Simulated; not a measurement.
```
CELL_PARAMETERS angstrom
6.08470 0.00000 0.00000
0.00000 6.08470 0.00000
0.00000 0.00000 6.08470
ATOMIC_POSITIONS crystal
Sr 0.00000 0.00000 0.00000
Sr 0.50000 0.50000 0.00000
Sr 0.50000 0.00000 0.50000
Sr 0.00000 0.50000 0.50000
```

Space group Fm-3m.

Computed with Kohn-Sham DFT of a periodic cell, LDA, spin-orbit coupling, built-in PAW.

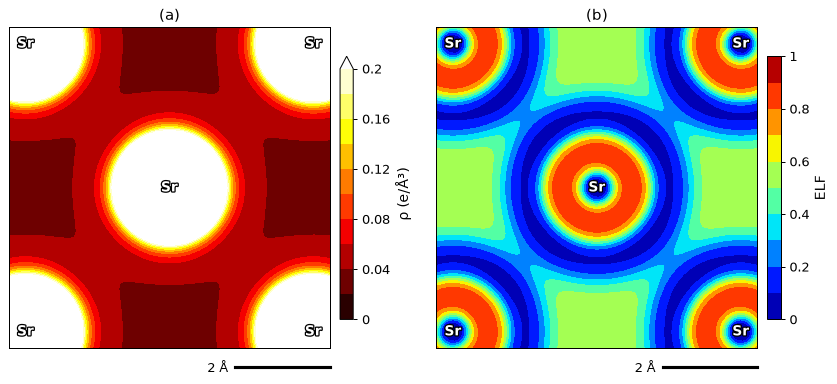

Sr. (a) valence charge density (pseudo); (b) electron localisation function on the (001) plane of the conventional cell.

Read the bonding off the picture.

Answer.
- The plane passes through Sr nuclei.
- Sr–Sr (4.30 Å): the density is about 0.04 e/Å³ at the midpoint; the ELF is about 0.30 at the midpoint (no localised pair shows between them).
- Between the atoms the lowest density in this plane is 0.04 e/Å³.
- The features right at Sr lie inside the PAW spheres, where the map follows smoothed inner orbitals and isn't to be read closely.

Time and hardware: a run of the LDA single point with spin-orbit coupling behind this needed 5.5 s of wall time on one thread of Arm Neoverse V2. The host was shared with other jobs. The program was a development build.
